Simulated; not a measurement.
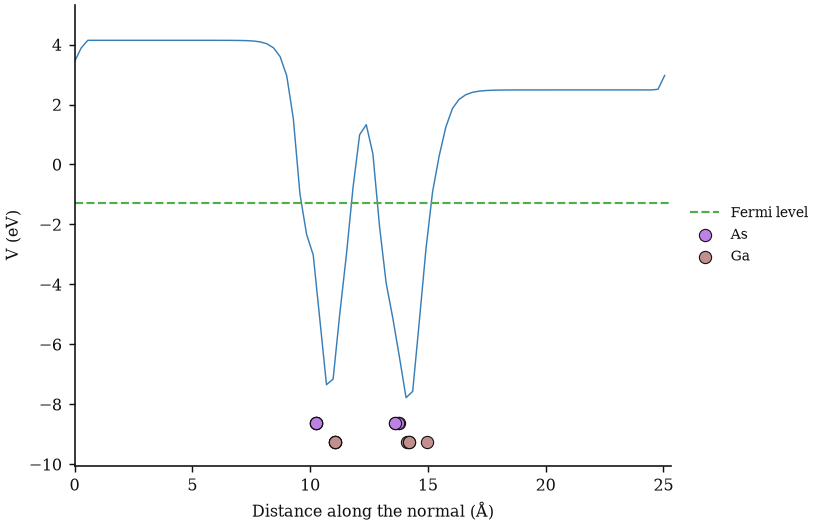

Plane-averaged electrostatic potential energy of an electron across the slab; circles at the bottom mark the heights of the atoms.

The material is a (111) slab cut from GaAs (F-43m), ended by Ga above and As below, 16 atoms in the cell, the slab at its places in the relaxed adsorbed structure.

Method: DFT PBE+D3(BJ), scalar-relativistic, plane waves, PAW, no spin polarisation, 2×2×1 k mesh, 420 eV cutoff.

### What is the work function?

The work function is 3.78 eV at the right face and 5.44 eV at the left.

### How thick are slab and vacuum?

The outermost atoms are 4.7 Å apart, which leaves 20.6 Å of vacuum in a cell 25.3 Å high.

### Do the two faces differ, and what does that say about the slab's dipole?

The vacuum level is 1.65 eV higher at the left than at the right, so the slab carries a dipole along its normal; the ramp in the vacuum, at or near the edge of the plot, is the dipole correction that keeps each side flat.

The atoms aren't at rest in this cell (largest force 0.5 eV/Å), so the relaxed material can differ.

Timing: the PBE+D3(BJ) single point behind this (16 atoms in its input) took 18 s on 4 threads of Intel Xeon Platinum 8375C (Ice Lake), with a peak memory of 3.7 GiB. The host was shared with other jobs. The program was a development build.
